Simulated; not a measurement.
# What YZn (Fm-3m) distorts into

Wanted: the energy along a soft mode of YZn (Fm-3m) and the structure at the end.

Calculated with an electronic-structure code; DFT PBEsol, scalar-relativistic, plane waves, PAW; PAW set soft_1.

## Step 1: The structure

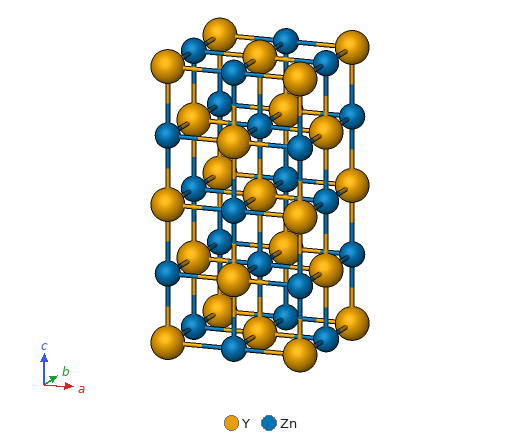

The cell as given, slightly off an axis (yttrium orange, zinc blue). 1×1×2 cells are drawn. This picture shows the conventional cell, with its axes. Some periodic images of atoms are drawn too.

## Step 2: Response at finite wavevector

The cell comes from relaxations at this level that are not shown. Stability and thermal properties need the whole zone. Linear response on a 4×4×4 q mesh gives force constants as far as a supercell of that size would.

input.yaml reads:

```yaml
crystal:
  lattice:
    - [0.0, 2.9149133251, 2.9149133251]
    - [2.9149133251, 0.0, 2.9149133251]
    - [2.9149133251, 2.9149133251, 0.0]
  atoms:
    - { symbol: "Y", position: [0.0, 0.0, 0.0] }
    - { symbol: Zn, position: [0.5, 0.5, 0.5] }
kpoints:
  mp_grid: { grid: [12, 12, 12] }
hamiltonian:
  xc: pbesol
  pseudopotentials: { kind: paw, paw: { folder: soft_1 }, xc_functional: pbe }
scf:
  occupations: { method: methfessel_paxton, width: 0.2 }
output:
  eigenvalues: true
phonons:
  method: dfpt
  qmesh: [4, 4, 4]
  temperatures: { t_max: 1000, t_step: 50 }
  qpath:
    path:
      - [[0.0, 0.0, 0.0], [0.5, 0.0, 0.5], [0.625, 0.25, 0.625]]
      - [[0.375, 0.375, 0.75], [0.0, 0.0, 0.0], [0.5, 0.5, 0.5], [0.5, 0.25, 0.75], [0.5, 0.0, 0.5]]
    npoints: 10
```

On the command line:

```console
dft run input.yaml --threads 4 --pin off --max-ram 10240MiB --backend cpu --events-out ev --progress --plain --runs-dir out
```

Numbers of over 12 decimals in the logs are rounded to 6 here.

What it wrote:

```text
Engine: dft, aarch64-unknown-linux-gnu
Pseudopotentials: kind: paw
Pseudopotential: Y, paw, valence charge 11, recommended cutoff 420 eV (normal), soft_1/Y.paw
Pseudopotential: Zn, paw, valence charge 12, recommended cutoff 420 eV (normal), soft_1/Zn.paw
Functional definition: PBEsol
  exchange = pbesol_x
  correlation = pbesol_c
Crystal: 2 atoms, lattice volume = 49.534 Å³
Basis set: ecut = 420 eV, 941 PW (Γ), exchange–correlation on 60×60×60 points (8 copies of the dense FFT grid, shifted against one another)
Bands: 16, of which v1, the nominal top of the filled ones, is band 12 counted from 1 (11 counted from 0)
Symmetry: 48 space group operations
k-points: 72 of 1728
Non-local potential: Y, projectors of the file, l = 0: 3, l = 1: 2, l = 2: 2, l = 3: 1
Non-local potential: Zn, projectors of the file, l = 0: 2, l = 1: 2, l = 2: 3, l = 3: 1
PAW form: soft (Blöchl's): semilocal exchange-correlation on the pseudo side does not see the compensation charge
PAW frozen core: Y, regenerated for the run's functional, and the local potential with it (the file was generated under x = pbe(κ = 0.804, μ = 0.219515), c = pbe(β = 0.066725))
PAW frozen core: Zn, regenerated for the run's functional, and the local potential with it (the file was generated under x = pbe(κ = 0.804, μ = 0.219515), c = pbe(β = 0.066725))
PAW one-centre angular grid: Y, 590 points (default); XC on 64 Gauss nodes
PAW one-centre angular grid: Zn, 590 points (default); XC on 64 Gauss nodes
Initial density: superposition of atomic densities (chi_scale 0.1, normalization cell, long waves kept (reshape's long-wave potential 0.00 eV rms))
Initial wavefunctions: pseudopotential atomic-orbital guess
Functional: x = pbesol(κ = 0.804, μ = 0.123457), c = pbesol(β = 0.046)
SCF iter   1: F=—  HF=-7076.818146 eV  |F-HF|=—  |Δ(HF+E_count)|=         —  Δρ=8.80e-2  dr2=2.95e0  ethr=3.10e-3  ⟨swp⟩=4.9  Hψ=6008  notcnv=0
preconditioner: auto → Kerker (q_TF=auto, 2.401 Å⁻¹)  [metal: Δε(μ)=0.002 eV  Ē_g=11.839 eV  σ=0.200 eV  W_gap=0.01  n_scr=14 (ndim 8)  ℏωp=24.2 eV  f_vac=0.000  D(μ)=2.15/eV (n_scr^D=14)]
SCF iter   2: F=—  HF=-7076.288757 eV  |F-HF|=—  |Δ(HF+E_count)|=   5.29e-1  S|Δr|=    0.00e0  Δρ=3.35e-2  dr2=1.90e-1  ethr=3.10e-3  ⟨swp⟩=2.1  Hψ=2592  notcnv=0  defer=7
SCF iter   3: F=—  HF=-7076.125488 eV  |F-HF|=—  |Δ(HF+E_count)|=   1.63e-1  S|Δr|=    0.00e0  Δρ=1.18e-2  dr2=1.10e-1  ethr=8.25e-4  ⟨swp⟩=2.0  Hψ=2555  notcnv=0  defer=7
SCF iter   4: F=—  HF=-7076.099871 eV  |F-HF|=—  |Δ(HF+E_count)|=   2.56e-2  S|Δr|=    0.00e0  Δρ=6.13e-3  dr2=1.26e-2  ethr=4.76e-4  ⟨swp⟩=2.0  Hψ=2089  notcnv=0  defer=7
SCF iter   5: F=—  HF=-7076.103324 eV  |F-HF|=—  |Δ(HF+E_count)|=   3.45e-3  S|Δr|=    0.00e0  Δρ=2.61e-3  dr2=1.93e-3  ethr=5.47e-5  ⟨swp⟩=2.0  Hψ=1749  notcnv=0  defer=7
SCF iter   6: F=—  HF=-7076.102859 eV  |F-HF|=—  |Δ(HF+E_count)|=   4.64e-4  S|Δr|=    0.00e0  Δρ=3.87e-4  dr2=6.64e-5  ethr=8.38e-6  ⟨swp⟩=2.0  Hψ=2021  notcnv=0  defer=7
SCF iter   7: F=—  HF=-7076.102849 eV  |F-HF|=—  |Δ(HF+E_count)|=   1.01e-5  S|Δr|=    0.00e0  Δρ=1.75e-4  dr2=9.77e-6  ethr=2.89e-7  ⟨swp⟩=1.7  Hψ=1229  notcnv=0  defer=7
SCF iter   8: F=—  HF=-7076.102848 eV  |F-HF|=—  |Δ(HF+E_count)|=   1.35e-6  S|Δr|=    0.00e0  Δρ=1.99e-5  dr2=1.28e-7  ethr=4.25e-8  ⟨swp⟩=2.0  Hψ=1553  notcnv=0  defer=7
SCF iter   9: F=—  HF=-7076.102848 eV  |F-HF|=—  |Δ(HF+E_count)|=   1.71e-7  S|Δr|=    0.00e0  Δρ=8.36e-7  dr2=2.12e-10  ethr=5.56e-10  ⟨swp⟩=2.0  Hψ=1678  notcnv=0  defer=7
SCF iter  10: F=-7076.102848 eV  HF=-7076.102848 eV  |F-HF|=1.82e-12  |Δ(HF+E_count)|=  1.44e-10  S|Δr|=    0.00e0  Δρ=1.58e-7  dr2=7.09e-12  ethr=1.00e-12  ⟨swp⟩=4.5  Hψ=6015  notcnv=0
SCF 1 converged in 10 iterations: F = -7076.102848 eV  dr2 = 7.09e-12
  greatest PAW one-centre occupation: 0.992 electrons in one spin orbital (limit 2), on the Y atom at site 0 (counted from 0), in its partial waves of l = 0
phonons: the bands overlap, so this run is a metal and interpolates without the dipole-dipole term. If the crystal is really an insulator or semiconductor, its LO-TO splitting is missing
NSCF: frozen V_eff on 72 k-points
NSCF: frozen V_eff on 163 k-points
DFPT response loops at q = (0, 0, 0) (fractional): preconditioner auto → Kerker (q_TF=auto, 2.401 Å⁻¹) (partly filled bands, converged f_vac=0.000); β = 1.00, the filter's whole step (`scf.mixing.beta` (0.50) is not read by the response loops under this deck's `scf.mixing.preconditioner`; to damp them name `kerker` or `kerker_dos`, under which they read `scf.mixing.beta`, and type it under 1.00, their step now; both keys bind the ground state too); Broyden in place of MSR1
NSCF: frozen V_eff on 1872 k-points
DFPT response loops at q = (0, 0, 0.25) (fractional): mixed as the last ones told, above
NSCF: frozen V_eff on 952 k-points
DFPT response loops at q = (0, 0, -0.5) (fractional): mixed as the last ones told, above
NSCF: frozen V_eff on 1020 k-points
DFPT response loops at q = (0, 0.25, 0.25) (fractional): mixed as the last ones told, above
NSCF: frozen V_eff on 3456 k-points
DFPT response loops at q = (0, 0.25, -0.5) (fractional): mixed as the last ones told, above
NSCF: frozen V_eff on 1872 k-points
DFPT response loops at q = (0, 0.25, -0.25) (fractional): mixed as the last ones told, above
NSCF: frozen V_eff on 560 k-points
DFPT response loops at q = (0, -0.5, -0.5) (fractional): mixed as the last ones told, above
NSCF: frozen V_eff on 1020 k-points
DFPT response loops at q = (0.25, -0.5, -0.25) (fractional): mixed as the last ones told, above
SCF converged after 10 iterations
Stability not checked: this state was not tested for a lower state beside it, because cold or Methfessel-Paxton smearing, or corrected tetrahedra, fill the levels in a way that the test cannot read (fill_not_monotonic; see scf.lower_state_search)
Free energy (F): -7076.102848 eV
Harris-Foulkes:  -7076.102848 eV  (|F-HF|=1.82e-12)
Internal energy: -7076.103072 eV  (E = F + TS)
E sigma→0 (E₀):  -7076.102904 eV
Entropy (-TS):   0.000224 eV (0.112 meV/atom)
Fermi energy:    9.061016 eV
--- Per-component energies (eV) ---
  E_band       = -95.731896
  E_kinetic    = 463.362308
  E_local      = -2612.870070  (includes V_loc(G=0)·N_el)
  E_nonlocal   = 843.522066
  E_hartree    = 959.716362
  E_xc         = -254.873795
  E_vxc        = -256.023286  (∫ρ·V_xc dr)
  E_paw        = -4620.102003  (= ΣΔE_a)
  E_vpaw       = -453.155302  (= ΣTr[D̂ρ^β])
  E_aug_tail   = -0.000221  (compensation charges beyond the density's cutoff)
  E_ewald      = -1855.803849
  E_core_change = 0.946129  (= ΣΔE_core)
  E_smearing   = 0.000224  (= −TS)
  E_closure    = 0.000000  (closes the sum)
  Σ components = -7076.102848   (vs F -7076.102848, Δ=0.00e0)
--- Band table (eV; the first three rows and the last of 72) ---
  k-point 0: bands = [... 8 lower, 1.8877, 2.4518, 10.7636, 10.7636, 10.7636, 11.8484, 11.8484, 14.1806]
  k-point 1: bands = [... 8 lower, 1.8933, 2.5640, 10.5168, 10.7635, 10.7635, 11.5793, 11.5793, 13.9236]
  k-point 2: bands = [... 8 lower, 1.9086, 2.8944, 9.8596, 10.5139, 10.5139, 11.4122, 11.4122, 13.4758]
  k-point 71: bands = [... 8 lower, 2.0111, 5.2571, 8.4477, 8.4477, 9.0287, 12.9229, 12.9229, 13.2213]
--- Phonons (Γ-DFPT): 2 representative perturbations + reference (Σ response iterations 7) ---
  ASR residual: 1.303e-4 → 0.000e0 eV/Å²; symmetrization residual: 3.740e-6 eV/Å²
  ASR residual per site (eV/Å²): 2.13e-5 1.30e-4
  Γ frequencies (cm⁻¹): 0.00 0.00 0.00 155.59 155.59 155.59
--- Phonons (arbitrary-q DFPT): 8 irreducible q on the 4×4×4 mesh ---
  q = [0.0000, 0.0000, 0.0000] (star 1, of the zone-centre solve; hermiticity 2.23e-6, symmetrization 2.24e-12): -0.00 0.00 0.00 155.59 155.59 155.59
  q = [0.0000, 0.0000, 0.2500] (star 8, 2 solved perturbations on 936 of 1728 k-point pairs; hermiticity 1.64e-6, symmetrization 5.95e-13): 68.07 68.07 70.61 144.65 144.65 147.83
  q = [0.0000, 0.0000, -0.5000] (star 4, 2 solved perturbations on 476 of 1728 k-point pairs; hermiticity 8.82e-14, symmetrization 3.24e-13): 107.22 107.22 112.31 120.31 125.97 125.97
  q = [0.0000, 0.2500, 0.2500] (star 6, 4 solved perturbations in 1608 linear systems a pass and spin channel, the states on 510 of 1728 k-point pairs; hermiticity 3.00e-6, symmetrization 1.96e-13): -41.43 -41.43 105.21 133.13 159.28 159.28
  q = [0.0000, 0.2500, -0.5000] (star 24, 4 solved perturbations in 5328 linear systems a pass and spin channel, the states on 1728 of 1728 k-point pairs; hermiticity 2.77e-6, symmetrization 1.30e-13): 26.00 36.75 40.81 153.94 155.90 163.37
  q = [0.0000, 0.2500, -0.2500] (star 12, 4 solved perturbations in 2892 linear systems a pass and spin channel, the states on 936 of 1728 k-point pairs; hermiticity 1.39e-6, symmetrization 1.95e-13): -61.32 100.50 112.72 130.94 132.77 166.66
  q = [0.0000, -0.5000, -0.5000] (star 3, 4 solved perturbations in 886 linear systems a pass and spin channel, the states on 280 of 1728 k-point pairs; hermiticity 1.51e-6, symmetrization 7.36e-13): -64.07 -64.07 -62.51 167.25 167.25 175.02
  q = [0.2500, -0.5000, -0.2500] (star 6, 4 solved perturbations in 1544 linear systems a pass and spin channel, the states on 510 of 1728 k-point pairs; hermiticity 5.02e-7, symmetrization 2.81e-13): -70.46 -70.46 104.65 123.33 167.30 167.30
  sum rule: each row above includes the acoustic sum rule's correction from the zone centre's row sums; it moved no ω² by more than (0.74 cm⁻¹)²
  mesh force constants: q→R imaginary residual 7.87e-18; ASR residual 1.303e-4 → 0.000e0 eV/Å²; symmetrization residual 6.217e-15 eV/Å²
  interpolated dispersion: 62 rows × 6 modes
  density of states and harmonic sums: on the 20×20×20 q-mesh, interpolated from the force constants of a 4×4×4 supercell (no non-analytic term)
  largest difference from the sums on the solved wave vectors: F 1.08e-1 eV, S 1.40e-4 and C_V 3.29e-5 eV/K
  zero-point energy: 0.036712 eV/cell   skipped modes (ω ≤ 0): 295, of them read as no rigid motion or as one in doubt: 292 (1.117e0 modes/cell left out, lowest -70.46 cm⁻¹)   left out of the sums: 1.86e-1 of the cell's modes: C_V's classical limit lies that fraction below 3 k_B per atom; for a crystal, a wire or a layer, F and S can be off by more, and a phonons.interpolated_qmesh denser along its periods is the remedy for the sampling
```

Run time: 5.8 min. Hardware: 4 threads of Arm Neoverse V1, shared host; peak memory 3.3 GiB.

In the SCF lines HF is the Harris–Foulkes energy and dr2 the Hartree energy of the density residual, in eV; the loop may stop once dr2 is under the threshold and the program's other checks hold. Hψ counts applications of the Hamiltonian.

Numbers from this step:

| Property | Result |
| --- | --- |
| volume per atom | 24.77 Å³ |
| gap on the k-mesh | 0 eV |
| sum-rule residual before enforcement | 1.30e-4 eV/Å² |
| lowest frequency on the path | -70.48 cm⁻¹ |
| point group | m-3m |
| highest frequency on the path or at a solved wavevector | 175.0 cm⁻¹ |
| highest optical mode at the zone centre (no LO-TO term) | 155.6 cm⁻¹ |
| lowest optical zone-centre mode | 155.6 cm⁻¹ |
| lowest mode on the q mesh (acoustic modes at Γ apart) | -70.46 cm⁻¹ |

Frequencies (cm⁻¹) solved at each irreducible wavevector; negative means imaginary. Frequencies by wavevector, by row:

```csv
q in reciprocal lattice units,star,mode 1,mode 2,mode 3,mode 4,mode 5,mode 6
0 0 0,1,0,0,0,155.6,155.6,155.6
0 0 0.25,8,68.1,68.1,70.6,144.7,144.7,147.8
0 0 -0.5,4,107.2,107.2,112.3,120.3,126,126
0 0.25 0.25,6,-41.4,-41.4,105.2,133.1,159.3,159.3
0 0.25 -0.5,24,26,36.8,40.8,153.9,155.9,163.4
0 0.25 -0.25,12,-61.3,100.5,112.7,130.9,132.8,166.7
0 -0.5 -0.5,3,-64.1,-64.1,-62.5,167.2,167.2,175
0.25 -0.5 -0.25,6,-70.5,-70.5,104.7,123.3,167.3,167.3
```

Interpolated from a 4×4×4 q mesh. The phonon branches at the labelled points (cm⁻¹):

```csv
point,branch 1,branch 2,branch 3,branch 4,branch 5,branch 6
Γ,0,0,0,156,156,156
X,-64,-64,-62,167,167,175
U,-67,18,33,156,157,171
jump to K,-67,18,33,156,157,171
Γ,0,0,0,156,156,156
L,107,107,112,120,126,126
W,-70,-70,105,123,167,167
X,-64,-64,-62,167,167,175
```

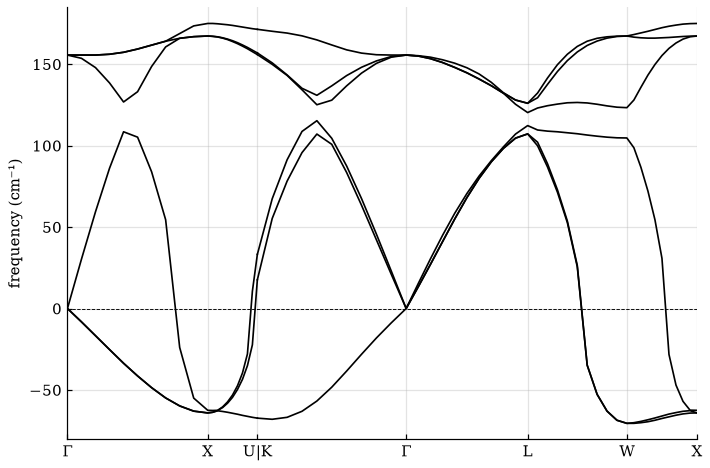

Phonon branches along the path.

Symmetry leaves 8 wavevectors to solve. The lowest mode among them, the acoustic zeros apart, lies at q = (0.25, -0.5, -0.25) and is imaginary, 70.5i cm⁻¹, so the energy falls along it.

## Step 3: The mode frozen in, largest atomic shift 0 Å

The mode followed lies at q = (0, -0.5, -0.5) with frequency 64.1i cm⁻¹ and is 2-fold degenerate, one of the unstable modes though not the softest. At small amplitude the distorted cell has space group no. 11 by a symmetry search on the positions. The undistorted cell that holds it gives the zero of energy on the same k mesh.

System of this step: YZn. Symmetry: Fm-3m, No. 225, cubic system. The conventional cell has a = 5.830 Å, b = 5.830 Å, c = 5.830 Å, α = 90.00°, β = 90.00°, γ = 90.00°. Y has 6 Zn at 2.91 Å nearest. Nearest to Zn lie 6 Y at 2.91 Å. Farther neighbours are not listed.

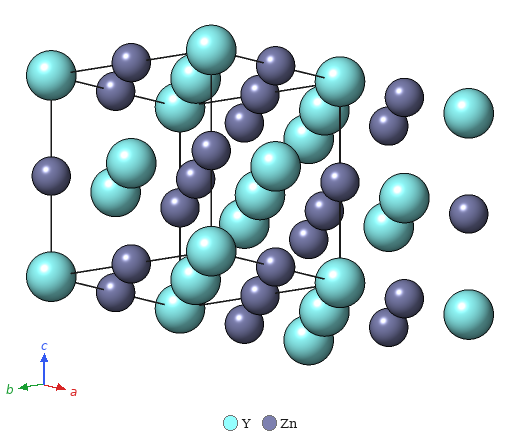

The cell of this step (yttrium teal, zinc blue). 2×1×1 conventional cells are drawn. Some periodic images of atoms are drawn too.

input.yaml, the sections that differ from step 2:

```yaml
crystal:
  lattice:
    - [0.0, -2.9149133251, -2.9149133251]
    - [0.0, 2.9149133251, -2.9149133251]
    - [5.8298266502, 0.0, 0.0]
  atoms:
    - { symbol: "Y", position: [0.5, 0.5, 0.5] }
    - { symbol: "Y", position: [0.0, 0.0, 0.0] }
    - { symbol: Zn, position: [0.5, 0.5, 0.0] }
    - { symbol: Zn, position: [0.0, 0.0, 0.5] }
kpoints:
  mp_grid: { grid: [10, 10, 8] }
output:
  forces: true
  stress: true
  eigenvalues: true
# hamiltonian, scf: as in step 2
# phonons: removed
```

What it wrote:

```text
[...]
Crystal: 4 atoms, lattice volume = 99.069 Å³
Basis set: ecut = 420 eV, 1923 PW (Γ), exchange–correlation on 60×60×80 points (8 copies of the dense FFT grid, shifted against one another)
Bands: 28, of which v1, the nominal top of the filled ones, is band 23 counted from 1 (22 counted from 0)
Symmetry: 32 space group operations
[...]
k-points: 105 of 800
[...]
k-point 0: bands = [... 19 lower, 4.7383, 8.2682, 9.1112, 10.7635, 10.7636, 10.7636, 11.6292, 11.6292, ... 1 higher]
  k-point 1: bands = [... 19 lower, 4.6857, 8.1945, 9.1550, 10.6662, 10.7360, 10.7360, 11.3709, 11.4659, ... 1 higher]
  k-point 2: bands = [... 19 lower, 4.4963, 8.1204, 9.2849, 10.4155, 10.4425, 10.6826, 10.6826, 11.1600, ... 1 higher]
  k-point 104: bands = [... 19 lower, 5.2566, 8.4476, 8.4476, 8.4476, 8.4476, 9.0286, 9.0286, 12.9228, ... 1 higher]
[key lines of the parts left out:]
SCF converged after 9 iterations
Free energy (F): -14152.206217 eV
Fermi energy:    9.063146 eV
P = ⅓ Tr σ = -0.0212 GPa (-0.212 kbar)
```

Wall time 4.5 s (4 threads); peak memory 0.53 GiB.

This step gave:

* pressure: -0.02125 GPa
* energy from the undistorted cell: 0 meV/atom

The run ends at a pressure of -0.02 GPa.

## Step 4: The mode frozen in, largest atomic shift 0.45 Å

The atoms are moved along the unstable eigenvector, the largest shift by 0.45 Å, with the cell fixed.

input.yaml, the sections that differ from step 3:

```yaml
crystal:
  lattice:
    - [0.0, -2.9149133251, -2.9149133251]
    - [0.0, 2.9149133251, -2.9149133251]
    - [5.8298266502, 0.0, 0.0]
  atoms:
    - { symbol: "Y", position: [0.4892275681, 0.5834353714, 0.5] }
    - { symbol: "Y", position: [0.0107724319, -0.0834353714, 0.0] }
    - { symbol: Zn, position: [0.5139780146, 0.3917365317, 0.0] }
    - { symbol: Zn, position: [-0.0139780146, 0.1082634683, 0.5] }
# kpoints, hamiltonian, scf, output: as in step 3
```

What it wrote:

```text
[...]
Crystal: 4 atoms, lattice volume = 99.069 Å³
Basis set: ecut = 420 eV, 1923 PW (Γ), exchange–correlation on 60×60×80 points (8 copies of the dense FFT grid, shifted against one another)
Bands: 28, of which v1, the nominal top of the filled ones, is band 23 counted from 1 (22 counted from 0)
Symmetry: 4 space group operations
[...]
k-points: 260 of 800
[...]
k-point 0: bands = [... 19 lower, 5.0235, 8.1645, 9.1237, 10.1247, 10.5618, 11.0511, 11.1894, 11.5439, ... 1 higher]
  k-point 1: bands = [... 19 lower, 4.9300, 8.1649, 9.1593, 10.0513, 10.5655, 11.0030, 11.0562, 11.4805, ... 1 higher]
  k-point 2: bands = [... 19 lower, 4.6434, 8.2590, 9.2540, 9.8725, 10.4976, 10.5911, 11.1075, 11.2969, ... 1 higher]
  k-point 259: bands = [... 19 lower, 5.2790, 8.4927, 8.4927, 8.7271, 8.7271, 9.2186, 9.2186, 12.3748, ... 1 higher]
[key lines of the parts left out:]
SCF converged after 8 iterations
Free energy (F): -14152.366244 eV
Fermi energy:    9.126366 eV
P = ⅓ Tr σ = -1.6554 GPa (-16.554 kbar)
```

Elapsed: 11 s, on 4 threads; peak memory 0.77 GiB.

This step gave:

* pressure: -1.655 GPa
* energy from the undistorted cell: -39.78 meV/atom

The energy, extrapolated to zero smearing, is -39.78 meV/atom against the undistorted cell.

The run ends at a pressure of -1.66 GPa, with forces up to 0.24 eV/Å.

## Step 5: Energy along the mode, all amplitudes (two of the runs are shown above)

An imaginary frequency means negative curvature, so the energy should fall and then rise again as anharmonic terms take over.

This step gave:

```
depth at the lowest point sampled  : 39.78 meV/atom
largest atomic shift at that point : 0.45 Å
```

Energy from the parent against largest atomic shift:

```csv
largest atomic shift (Å),energy from the parent (meV/atom)
0.000,0
0.040,-0.684
0.080,-2.73
0.140,-8.16
0.220,-18.1
0.320,-30.3
0.450,-39.8
0.600,-34.4
```

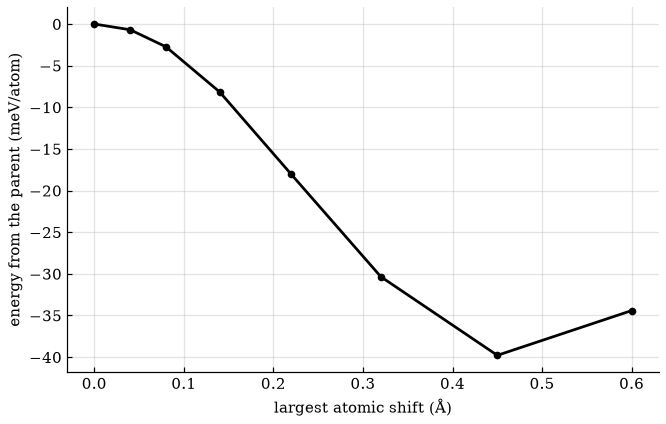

Energy from the parent against largest atomic shift.

Displacement at unit largest shift by atom:

```csv
atom,x (Å),y (Å),z (Å),size
Y1,0.00,0.61,-0.47,0.77
Y2,0.00,-0.61,0.47,0.77
Zn3,0.00,-0.79,0.61,1.00
Zn4,0.00,0.79,-0.61,1.00
```

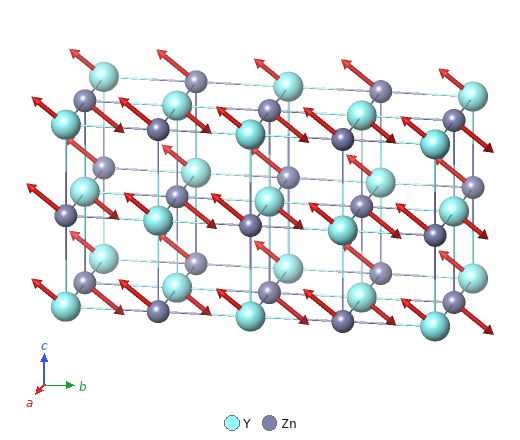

Displacement at unit largest shift as arrows, the longest 1.00 Å. 1×2×1 conventional cells are drawn. Some periodic images of atoms are drawn too.

The lowest of the steps tried is at 0.45 Å, 39.8 meV/atom below the parent; the bottom of the well need not coincide with a step.

[end of part 1 of 3]

[Logs are printed without paths, hosts, clocks, repeated set-up lines and the standing remarks that a program may print on its own settings, such as how far it seeks lower states.]

[Hosts, paths, dates, database ids (printed as entryN), source tags and the programs' standing remarks are cut or masked in the printed files.]
